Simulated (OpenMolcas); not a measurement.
## V⁴⁺: multiconfigurational calculation

- system: V⁴⁺, among 4 point charges of −2 e at 2.1 Å, tetrahedron (Td), whose field is part of the energies.
- method: state-averaged CASSCF, active space 1 electron in the shell 3d, basis ANO-RCC-VDZP, DKH2 scalar Hamiltonian, spin-orbit coupling by RASSI with atomic mean-field integrals (OpenMolcas)

Log (extracts):
```
--- SEWARD ---
Basis set label: V.ANO-RCC...5S4P2D1F.

      Electronic valence basis set:
      ------------------
      Associated Effective Charge  23.000000 au
      Associated Actual Charge     23.000000 au
      Nuclear Model: Point charge

      Shell  nPrim  nBasis  Cartesian Spherical Contaminant
         s      21       5        X
         p      15       4        X
         d      10       2                 X
         f       6       1                 X
                  Relativistic Douglas-Kroll-Hess integrals:
                    - DKH order of Hamiltonian: 2
                    - DKH order of Properties : 0
                  Atomic mean-field integrals
--- RASSCF ---
Wave function specifications:
      -----------------------------

      Number of closed shell electrons          18
      Number of electrons in active shells       1
      Max number of holes in RAS1 space          0
      Max nr of electrons in RAS3 space          0
      Number of inactive orbitals                9
      Number of active orbitals                  5
      Number of secondary orbitals              20
      Spin quantum number                      0.5
      State symmetry                             1
Orbital specifications:
      -----------------------

      Symmetry species                           1
                                                 a
      Frozen orbitals                            0
      Inactive orbitals                          9
      Active orbitals                            5
      RAS1 orbitals                              0
      RAS2 orbitals                              5
      RAS3 orbitals                              0
      Secondary orbitals                        20
      Deleted orbitals                           0
      Number of basis functions                 34
      Number of CSFs                             5
      Number of root(s) required                 5
      Iter CI   SX   CI       RASSCF       Energy    max ROT     max BLB   max BLB  Level Ln srch  Step   QN
          iter iter root      energy       change     param      element    value   shift minimum  type update
 Nr of preliminary CI iterations:   1
        1   1    7    0  -952.47475097    0.00E+00  -3.28E-01*   7  20 1 -5.28E-01*  0.06   0.00    SX    NO
        2   1    6    0  -952.74804740   -2.73E-01*  3.12E-02    8  21 1  7.47E-02*  0.21   0.00    SX    NO
        3   1    6    0  -952.75094990   -2.90E-03* -9.38E-03    3  20 1  5.06E-03*  0.18   0.00    SX    NO
        4   1    5    0  -952.75104216   -9.23E-05* -1.97E-03    9  22 1  1.85E-03*  0.18   0.00    SX    NO
        5   1    5    0  -952.75104719   -5.02E-06* -4.66E-04    7  11 1  3.42E-04*  0.18   0.84    QN   YES
        6   1    4    0  -952.75104760   -4.14E-07* -6.72E-05    8  13 1  1.56E-04*  0.18   1.14    QN   YES
        7   1    4    0  -952.75104763   -2.95E-08* -1.93E-05    9  10 1  3.48E-05   0.18   1.13    QN   YES
        8   1    4    0  -952.75104763   -1.79E-09  -6.78E-06    8  18 1 -2.93E-06   0.18   0.98    QN   YES
      Convergence after  8 iterations
        9   1    4    0  -952.75104763   -3.41E-11  -6.78E-06    7  17 1 -3.74E-07   0.18   0.98    QN   YES
      Natural orbitals and occupation numbers for root  1
      sym 1:   0.000000   0.000000   0.000000   0.000000   1.000000
      Natural orbitals and occupation numbers for root  2
      sym 1:  -0.000000   0.000000   1.000000   0.000000   0.000000
      Natural orbitals and occupation numbers for root  3
      sym 1:   1.000000   0.000000   0.000000   0.000000  -0.000000
::    RASSCF root number  1 Total energy:   -952.75470846
::    RASSCF root number  2 Total energy:   -952.75470846
::    RASSCF root number  3 Total energy:   -952.74860708
::    RASSCF root number  4 Total energy:   -952.74860708
::    RASSCF root number  5 Total energy:   -952.74860708
--- RASSI ---
SPIN-FREE ENERGIES:
  (Shifted by EMIN (a.u.) =       -952.7547084590)

 SF State       Relative EMIN(au)   Rel lowest level(eV)    D:o, cm**(-1)      L_eff

     1             0.0000000000        0.0000000000              0.0000         2.0
     2             0.0000000000        0.0000000000              0.0000         2.0
     3             0.0061013795        0.1660269952           1339.0980         2.0
     4             0.0061013795        0.1660269952           1339.0980         2.0
     5             0.0061013795        0.1660269952           1339.0980         2.0
     Dipole printing threshold changed to   1.00000000E+00

++ Dipole transition strengths (spin-free states):
   -----------------------------------------------
     for osc. strength at least  1.00000000E+00

  ( Max oscillator strength is only    1.1098159025477565E-008 )
--
Eigenvalues of complex Hamiltonian:
   -----------------------------------
  (Shifted by EMIN (a.u.) =       -952.7547084590)

 SO State       Relative EMIN(au)   Rel lowest level(eV)    D:o, cm**(-1)     J-value

     1            -0.0002988499        0.0000000000              0.0000         1.7
     2            -0.0002988499        0.0000000000              0.0000         1.4
     3            -0.0002988499        0.0000000000              0.0000         1.5
     4            -0.0002988499        0.0000000000              0.0000         1.4
     5             0.0058618287        0.1676406049           1352.1127         1.9
     6             0.0058618287        0.1676406049           1352.1127         1.9
     7             0.0058618287        0.1676406049           1352.1127         1.5
     8             0.0058618287        0.1676406049           1352.1127         1.5
     9             0.0071781811        0.2034603784           1641.0186         2.0
    10             0.0071781811        0.2034603784           1641.0186         2.0
Weights of the five most important spin-orbit-free states for each spin-orbit state.

 SO State  Total energy (au)           Spin-free states, spin, and weights
 -------------------------------------------------------------------------------------------------------
    1        -0.000299       2 0.5  0.8800    1 0.5  0.0715    4 0.5  0.0298    3 0.5  0.0110    5 0.5  0.0077
    2        -0.000299       2 0.5  0.7410    1 0.5  0.2105    4 0.5  0.0256    3 0.5  0.0228    5 0.5  0.0001
    3        -0.000299       1 0.5  0.6872    2 0.5  0.2643    5 0.5  0.0296    3 0.5  0.0101    4 0.5  0.0088
    4        -0.000299       1 0.5  0.9338    5 0.5  0.0272    3 0.5  0.0208    2 0.5  0.0177    4 0.5  0.0005
    5         0.005862       5 0.5  0.6305    3 0.5  0.1644    4 0.5  0.1566    1 0.5  0.0359    2 0.5  0.0127
    6         0.005862       5 0.5  0.6305    3 0.5  0.1642    4 0.5  0.1568    1 0.5  0.0358    2 0.5  0.0127
    7         0.005862       4 0.5  0.4775    3 0.5  0.4702    2 0.5  0.0358    1 0.5  0.0127    5 0.5  0.0038
    8         0.005862       4 0.5  0.4778    3 0.5  0.4699    2 0.5  0.0359    1 0.5  0.0127    5 0.5  0.0038
    9         0.007178       3 0.5  0.3333    5 0.5  0.3333    4 0.5  0.3333    2 0.5  0.0000    1 0.5  0.0000
   10         0.007178       5 0.5  0.3333    4 0.5  0.3333    3 0.5  0.3333    1 0.5  0.0000    2 0.5  0.0000
 -------------------------------------------------------------------------------------------------------
```

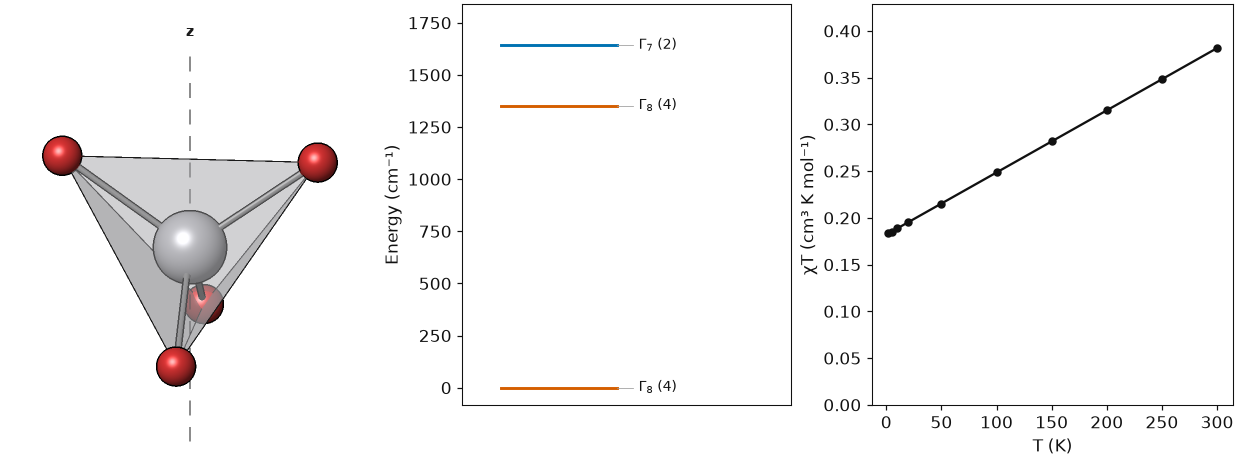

**Figure 1.** V⁴⁺ (3d) among 4 point charges of −2 e at 2.1 Å, arranged as: tetrahedron (Td), with its levels and susceptibility. Labels give the representation in O, Td, D4 or D3 as the site allows (double group for half-integer spin) where it could be assigned and, in brackets, the degeneracy; spin-free states, where drawn, share the zero of the spin-orbit levels. Powder susceptibility by Van Vleck's formula. The ground level is Γ₈, 4-fold degenerate, 100 % from states of spin multiplicity 2. The next level lies at 1,350 cm⁻¹ (Γ₈). χT is 0.183 cm³ K mol⁻¹ at 2 K and 0.382 at 300 K, an effective moment of 1.75 μB.

Input file:
```
&GATEWAY
Coord
1

V 0.0 0.0 0.0
Basis=ANO-RCC-VDZP
Group=NoSym
NoMove
AngMom=0.0 0.0 0.0
AMFI
XField
4 Angstrom 0
1.212436 1.212436 1.212436 -2.000000
1.212436 -1.212436 -1.212436 -2.000000
-1.212436 1.212436 -1.212436 -2.000000
-1.212436 -1.212436 1.212436 -2.000000
&SEWARD
&RASSCF
FileOrb=start.orb
Symmetry=1
Spin=2
nActEl=1 0 0
Inactive=9
Ras2=5
CIRoot=5 5 1
SDav=5
CIMx=300
Iter=120 100
PrWF=0.3
OrbListing=Nothing
MaxOrb=0
>>> COPY $Project.JobIph JOB001
&RASSI
NrOfJobIphs=1 5
1 2 3 4 5
IphNames
JOB001
EJob
SpinOrbit
DIPRint=1.0
SOCoupling=1000.0
Subsets=2
Property=9
'ANGMOM' 1 'ANGMOM' 2 'ANGMOM' 3 'MLTPL  1' 1 'MLTPL  1' 2 'MLTPL  1' 3
'AMFI' 1 'AMFI' 2 'AMFI' 3
SOProperty=3
'ANGMOM' 1 'ANGMOM' 2 'ANGMOM' 3
```

The file start.orb holds starting orbitals from an earlier step. A driver script formed the levels outside the program, from RASSI's spin-orbit matrix and the active-space energies, averaged over the components of each term or state.

Launched with:
```bash
OMP_NUM_THREADS=1 MOLCAS_MEM=1689 MOLCAS_PROJECT=a pymolcas a.inp > a.log  # once for each step of the input, in one work folder
```

Summary:

```tsv
quantity	value
outcome	converged
energy of the lowest spin-free term	−952.75471 hartree
energy of the lowest spin-orbit level	−952.75501 hartree
largest spread among components of a term	0.0 cm⁻¹
hardware	1 thread of Arm Neoverse V1, 24 GiB of memory available, shared host
wall time	1.5 s
```

Remarks:

Limits: point charges lack covalency, field too small at true ligand charges.
